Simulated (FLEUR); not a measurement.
**Os: 7 runs along one coordinate**

System: Os (Fm-3m, 1 atom in the cell).
Method: Kohn-Sham DFT of a periodic cell, PBE, all-electron, no spin polarisation (FLEUR MaX-R8.1 (later development tree)).

The 7 runs differ only in the geometry, by an even scaling of the cell at fixed fractional positions. The structure derives from an entry of the Crystallography Open Database.

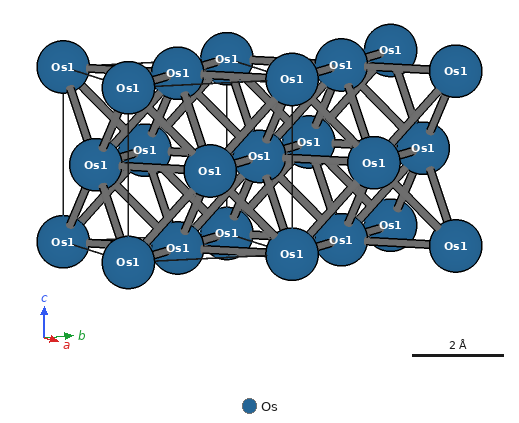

Figure 1. The structure of run 4 (ball-and-stick view of the cell 4 times as large as that of the calculation, set on its symmetry axes, repeated 1 × 2 × 1, seen slightly off an axis; atoms are numbered from 1 in the order of the input).

### Input of run 4
```
<?xml version="1.0" encoding="UTF-8" standalone="no"?>
<fleurInput fleurInputVersion="0.39">
   <comment>
      Os                                                                                                  
   </comment>
   <calculationSetup>
      <cutoffs Kmax="3.8" Gmax="11.8" GmaxXC="11.8" numbands="0"/>
      <scfLoop itmax="60" minDistance="0.00001" maxIterBroyd="15" imix="Anderson" alpha="0.05" precondParam="0.0" spinf="2.0" sdNocoIR="T"/>
      <coreElectrons ctail="T" frcor="F" kcrel="0" coretail_lmax="0"/>
      <xcFunctional name="pbe" relativisticCorrections="F"/>
      <magnetism jspins="1"/>
      <soc l_soc="F" theta="0.0" phi="0.0" spav="F"/>
      <expertModes spex="0" secvar="F"/>
      <geometryOptimization l_f="T" forcealpha="1.0" forcemix="BFGS" epsdisp="0.0005" epsforce="0.0002"/>
      <ldaU l_linMix="F" mixParam="0.05" spinf="1.0"/>
   </calculationSetup>
   <cell>
      <bzIntegration valenceElectrons="30.0" mode="hist" fermiSmearingEnergy="0.00183747">
         <kPointListSelection listName="default-1"/>
         <!-- k-points included here -->
         <xi:include xmlns:xi="http://www.w3.org/2001/XInclude" href="kpts.xml"> </xi:include>
      </bzIntegration>
      <!-- symmetry operations included here -->
      <xi:include xmlns:xi="http://www.w3.org/2001/XInclude" href="sym.xml"> </xi:include>
      <bulkLattice scale="1.0">
         <bravaisMatrix>
            <row-1>    0.0000000000000000     3.6755173123470000     3.6755173123470000</row-1>
            <row-2>    3.6755173123470000     0.0000000000000000     3.6755173123470000</row-2>
            <row-3>    3.6755173123470000     3.6755173123470000     0.0000000000000000</row-3>
         </bravaisMatrix>
      </bulkLattice>
   </cell>
   <atomSpecies>
      <species name="Osmium (Os)" element="Os" atomicNumber="76">
         <mtSphere radius="2.36" gridPoints="797" logIncrement="0.017"/>
         <atomicCutoffs lmax="10" lnonsphr="8"/>
         <electronConfig flipSpins="F">
            <coreConfig>(1s1/2) (2s1/2) (2p1/2) (2p3/2) (3s1/2) (3p1/2) (3p3/2) (4s1/2) (3d3/2) (3d5/2) (4p1/2) (4p3/2) (4d3/2) (4d5/2)</coreConfig>
            <valenceConfig>(5s1/2) (5p1/2) (5p3/2) (6s1/2) (4f5/2) (4f7/2) (5d3/2) (5d5/2)</valenceConfig>
            <stateOccupation state="(5d3/2)" spinUp="1.200000" spinDown="1.200000"/>
            <stateOccupation state="(5d5/2)" spinUp="1.800000" spinDown="1.800000"/>
         </electronConfig>
         <energyParameters s="6" p="6" d="5" f="5"/>
         <lo type="SCLO" l="0" n="5" eDeriv="0"/>
         <lo type="SCLO" l="1" n="5" eDeriv="0"/>
         <lo type="SCLO" l="1" n="5" eDeriv="1"/>
         <lo type="SCLO" l="3" n="4" eDeriv="0"/>
         <lo type="SCLO" l="3" n="4" eDeriv="1"/>
         <lo type="SCLO" l="2" n="5" eDeriv="2"/>
      </species>
   </atomSpecies>
   <atomGroups>
      <atomGroup species="Osmium (Os)">
         <relPos label="                   1">.0000000000 .0000000000 .0000000000</relPos>
         <force calculate="T" relaxXYZ="TTT"/>
      </atomGroup>
   </atomGroups>
   <output dos="F" band="F" slice="F">
      <checks vchk="F" cdinf="F"/>
      <bandDOS minEnergy="-.5*Htr" maxEnergy="0.5*Htr" sigma="0.015" storeEVData="T"/>
      <vacuumDOS vacdos="F" integ="F" star="F" nstars="0" locx1="0.0" locy1="0.0" locx2="0.0" locy2="0.0" nstm="0" tworkf="0.0"/>
      <unfoldingBand unfoldBand="F" supercellX="1" supercellY="1" supercellZ="1"/>
      <plotting iplot="0" polar="F">
         <plot TwoD="T" vec1="  1.0  0.0  0.0" vec2="  0.0  1.0  0.0" vec3="  0.0  0.0  1.0" zero="  0.0  0.0  0.0" file="plot"/>
      </plotting>
      <chargeDensitySlicing numkpt="0" minEigenval="0.0" maxEigenval="0.0" nnne="0" pallst="F"/>
      <specialOutput eonly="F"/>
      <moessbauerParams electricFieldGradient="T" isomerShift="T" coreHyperfine="T" valenceHyperfine="T"/>
      <magneticCircularDichroism mcd="F" energyLo="-10.0" energyUp="0.0"/>
   </output>
  <!-- We include the file relax.xml here to enable relaxations (see documentation) -->
  <xi:include xmlns:xi="http://www.w3.org/2001/XInclude" href="relax.xml"> <xi:fallback/> </xi:include>
</fleurInput>
```

Command:
```bash
inpgen -f crystal.txt -profile fastHighL; fleur_MPI
```

Lattice vectors (Å) and fractional positions of run 4:
```
   0.000000    1.945000    1.945000
   1.945000    0.000000    1.945000
   1.945000    1.945000    0.000000
Os  0.000000  0.000000  0.000000
```

Run 6 has the same physical settings and fractional positions; its lattice vectors (Å) are:
```
   0.000000    1.970595    1.970595
   1.970595    0.000000    1.970595
   1.970595    1.970595    0.000000
```

### Results, with one run withheld

| run | volume per atom (Å³) | free energy per atom, from the lowest run given (meV) |
| --- | --- | --- |
| 1 | 13.833 | 20.53 |
| 2 | 14.127 | 2.45 |
| 3 | 14.422 | 0.00 |
| 4 | 14.716 | 11.95 |
| 5 | 15.010 | 36.97 |
| 6 | 15.305 | ? |
| 7 | 15.599 | 118.06 |

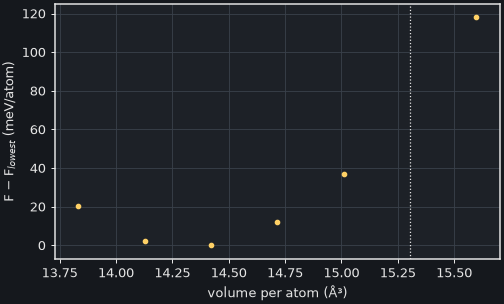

Figure 2. Free energy per atom of the runs given; the dotted line marks run 6.

What should run 6 give?

A cubic polynomial in V^(−2/3) (the Birch–Murnaghan form), fitted to the 6 runs given, misses them by at most 0.20 meV per atom. With x = V^(−2/3) − 0.16741 Å⁻², it reads F = 5.7629 − 6009.6 x + 1.3489e+06 x² + 4.4743e+06 x³ (meV per atom). At run 6 it gives 72.61 meV per atom, and the run itself gives 72.58. The fit has its minimum at 14.316 Å³ per atom, where V d²F/dV² gives 395 GPa: the bulk modulus at this level, since symmetry fixes the shape and the positions.

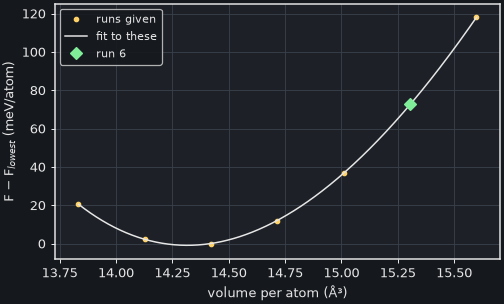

Figure 3. The fit and the withheld run.

### Output (run 6)
```
Welcome to FLEUR        (www.flapw.de)
      MaX-Release 8.1          (www.max-centre.eu)

 ========== k-point set info ==========
 Selected k-point list: default-1
 k-point list type: mesh
 12 x 12 x 12
 Number of k points: 72

 ------------Calculation Setup---------------------------
 Number of MPI-tasks      :            1
 Number of PE/node        :            1
 Number of OMP-threads    :            1
 Most efficient MPI parallelization for:
           1           2           3           4           6           8           9          12          18          24          36          72
 Additional eigenvalue parallelization possible
 Number of basis functions:          155
 Approximate size of matrices (H+S) per k-point:         0.000 GB
 --------------------------------------------------------

 Iteration:     1   Distance:      16.08021379 me/bohr^3

 Iteration:     2   Distance:      14.67149759 me/bohr^3

 Iteration:     3   Distance:       6.33405888 me/bohr^3

 Iteration:     4   Distance:       1.80437167 me/bohr^3

 Iteration:     5   Distance:       1.48881000 me/bohr^3

 Iteration:     6   Distance:       0.18382162 me/bohr^3

 Iteration:     7   Distance:       0.20175822 me/bohr^3

 Iteration:     8   Distance:       0.01786544 me/bohr^3

 Iteration:     9   Distance:       0.00754463 me/bohr^3

 Iteration:    10   Distance:       0.00205108 me/bohr^3

 Iteration:    11   Distance:       0.00013697 me/bohr^3

 Iteration:    12   Distance:       0.00010841 me/bohr^3

 Iteration:    13   Distance:       0.00000274 me/bohr^3

 ********************************************************************
 Run finished successfully
 Stop message:
   all done
 ********************************************************************
```

Notes: Spin–orbit coupling is left out, which matters for Os.

Wall times: PBE equation of state (6 runs), 11 to 12 s each; PBE single point, 24 s. They ran on one thread of Arm Neoverse V1. This isn't a like-for-like benchmark. The hosts were shared with other jobs, which can slow a run.
